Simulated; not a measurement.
# SrSi3Ni: what the electrons do

Space group I4mm; the calculation finds a residual pressure of about −2 GPa at this fixed cell; computed without spin polarisation. The cell comes from a database of computed structures, not from a measurement.

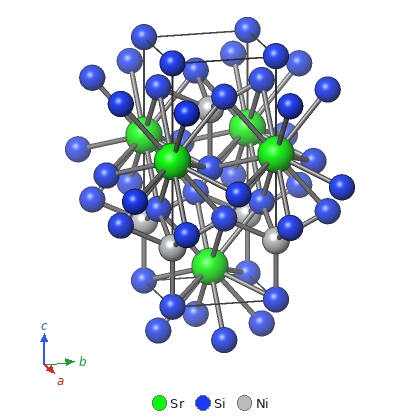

The conventional cell.

The calculation's input:

```
crystal:
  lattice:
    - [4.17233894, 0.0, 0.0]
    - [0.0, 4.17233894, 0.0]
    - [-2.08616947, -2.08616947, 4.89079699]
  atoms:
    - { symbol: Sr, position: [0.59889668, 0.59889668, 0.19779336] }
    - { symbol: Si, position: [0.00209488, 0.00209488, 0.00418976] }
    - { symbol: Si, position: [0.84996343, 0.34996343, 0.69992686] }
    - { symbol: Si, position: [0.34996343, 0.84996343, 0.69992686] }
    - { symbol: Ni, position: [0.24478056, 0.24478056, 0.48956112] }
basis:
  ecutwfc: 420
  fft_grid_basis: typed
kpoints:
  mp_grid: { grid: [10, 10, 10] }
hamiltonian:
  xc: pbesol
  pseudopotentials: { kind: paw }
scf:
  occupations: { method: gaussian, width: 0.05 }
output:
  forces: true
  stress: true
  eigenvalues: true
  bader: true
  write_density: true
  volumetric_format: npy
  elf: true
```

Launched as:

```sh
dft run input.yaml --threads 2 --pin off --max-ram 4096MiB --backend cpu --events-out ev --progress --plain --runs-dir out
```

The picture shows the conventional cell (a = 4.17 Å, b = 4.17 Å, c = 9.78 Å, α = 90.00°, β = 90.00°, γ = 90.00°).

Computed with DFT PBEsol, scalar-relativistic, plane waves, PAW.

Core electrons are frozen (PAW), so the maps are meaningful between the atoms, not at the nuclei.

## 1. Bonding charge

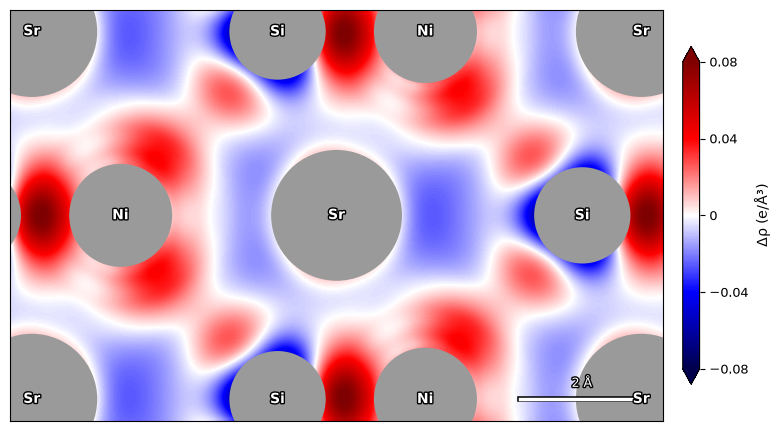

Bonding charge density, ρ(crystal) − Σ ρ(neutral atoms): a map on the (110) plane of the conventional cell, with grey discs over the atomic cores. Cores are masked to 1.0 Å (Sr), 0.8 Å (Si) and 0.8 Å (Ni).

> Where does charge go when the atoms form this crystal?

Ni–Si (2.33 Å): Δρ is +0.08 e/Å³ at the midpoint, where it peaks: a build-up of bond charge. Si–Si (2.56 Å): Δρ is +0.06 e/Å³ at the midpoint (this contact isn't in the plane drawn). Si–Sr (3.10 Å): Δρ is −0.007 e/Å³ at the midpoint, so little or no bond charge builds up halfway. Ni–Sr (3.28 Å): Δρ is about zero at the midpoint. Over the whole cell, outside the masked cores, the largest gain, 0.08 e/Å³, lies 1.2 Å from a silicon nucleus and 1.2 Å from a nickel one, and the largest loss lies at the edge of the masked core of Si. The rearranged charge, half the integral of |Δρ|, is about 0.15 e an atom. Bader charges: Sr +1.25, Si −0.43 to −0.03 and Ni −0.76 e. Among metals such charges hang on how the charge between the atoms is shared out.

## 2. States by energy

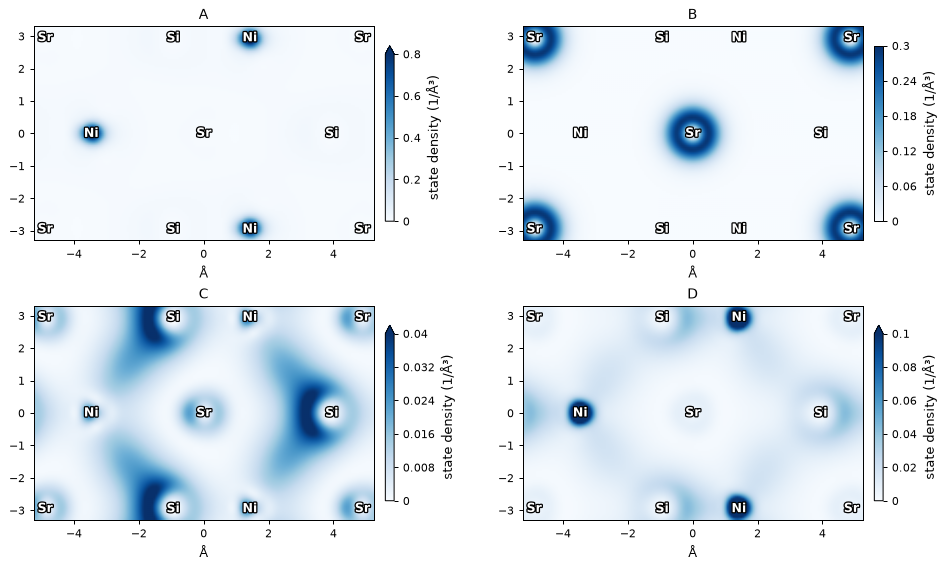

SrSi3Ni: densities of the states in four energy windows, on the (11̄0) plane of the conventional cell.

> Match the panels to the energy ranges (zero at the Fermi level): −16.90 to −16.50 eV, −11.8 to −7.9 eV, −7.9 to −3.9 eV and −1.2 to 0.0 eV.

Panel A: −1.2 to 0.0 eV, the filled states just under the Fermi level, mainly Si 3p (55 %), Ni 3d (30 %) and Si 3s (10 %).
Panel B: −16.90 to −16.50 eV, a separate group of bands (semicore or deep states), mainly Sr 4p (95 %).
Panel C: −11.8 to −7.9 eV, the lower third of the occupied valence band, mainly Si 3s (60 %) and Si 3p (25 %).
Panel D: −7.9 to −3.9 eV, the middle third of the occupied valence band, mainly Si 3p (45 %), Si 3s (35 %) and Ni 3d (10 %).
The characters are Löwdin shares on a minimal set of atomic orbitals. At the bottom of an sp band the diffuse p orbitals of such a set take a share of s-like charge between the atoms, so the p share there is overstated.

## 3. Taking out a sublattice

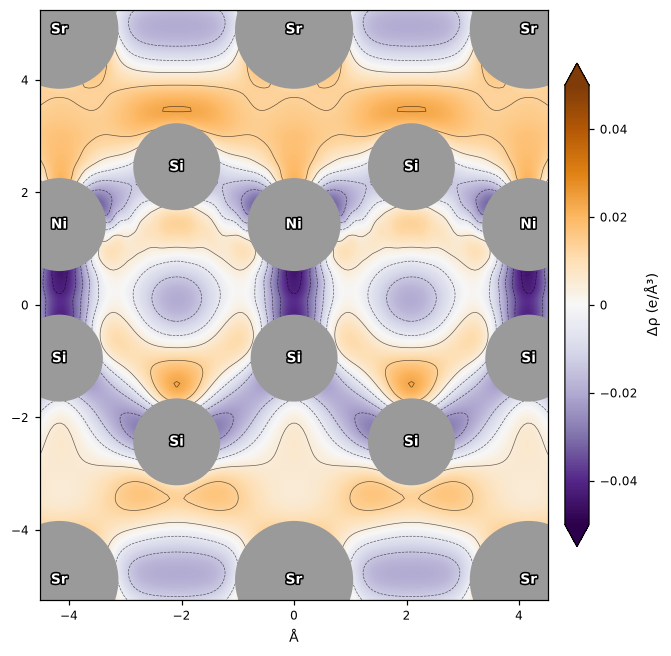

Density of the crystal less the densities of its Sr sublattice and of the rest (Si and Ni), each computed alone with the atoms in place (the rest with spin, the Sr sublattice without): a map on the (010) plane of the conventional cell, with grey discs over the atomic cores. Cores are masked to 1.0 Å (Sr), 0.8 Å (Si) and 0.8 Å (Ni).

> Which way does charge flow, and where does it go?

Over the whole cell, outside the masked cores, the largest gain, 0.02 e/Å³, lies 1.0 Å from a silicon nucleus, and the largest loss, 0.04 e/Å³, lies 1.0 Å from a nickel nucleus and 1.4 Å from a silicon one. About 0.4 e is rearranged for each Sr atom. By Bader's partition Sr carries +1.25 e, so it gives electrons to the rest. Among metals such charges hang on how the charge between the atoms is shared out.

> What is E(crystal) − E(Sr sublattice) − E(rest) for each Sr atom?

E(crystal) − E(Sr sublattice) − E(rest) is −4.4 eV for each Sr atom (negative: bound). The references are the frozen sublattices, not the elements, so this isn't a formation energy. A moment in a sublattice run without spin would make it less negative.

## 4. Moving an atom

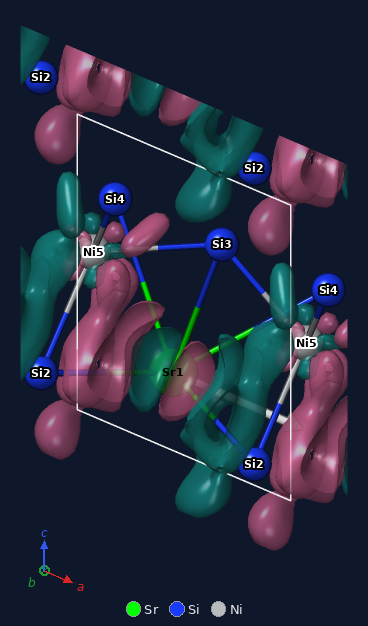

Sr1 was moved by 0.10 Å roughly along [1 0 0] in the axes of the cell drawn (arrow, not to scale). Change of the density less the rigid motion of the neutral atom's own density: teal surfaces at +0.002 and pink ones at −0.002 e/Å³, in the cell of the calculation (origin moved) seen along the b axis.

> How do the electrons respond beyond following the atom?

About 0.05 e is rearranged in the cell. Outside the cores the largest gain lies at the edge of the masked core of Sr, and the largest loss, 0.006 e/Å³, lies 1.2 Å from a strontium nucleus.

> What restoring force does the calculation give for this move?

The force on it changes by 0.59 eV/Å along the move, against it: a stiffness of about 5.9 eV/Å² for this sublattice shift.

Time and hardware: 5 timed runs behind this took 5.2 s to 1.7 min of wall time each (median 46 s), on 2 threads of Arm Neoverse V1. The hosts were shared, so the times are rough. The program was a development build.
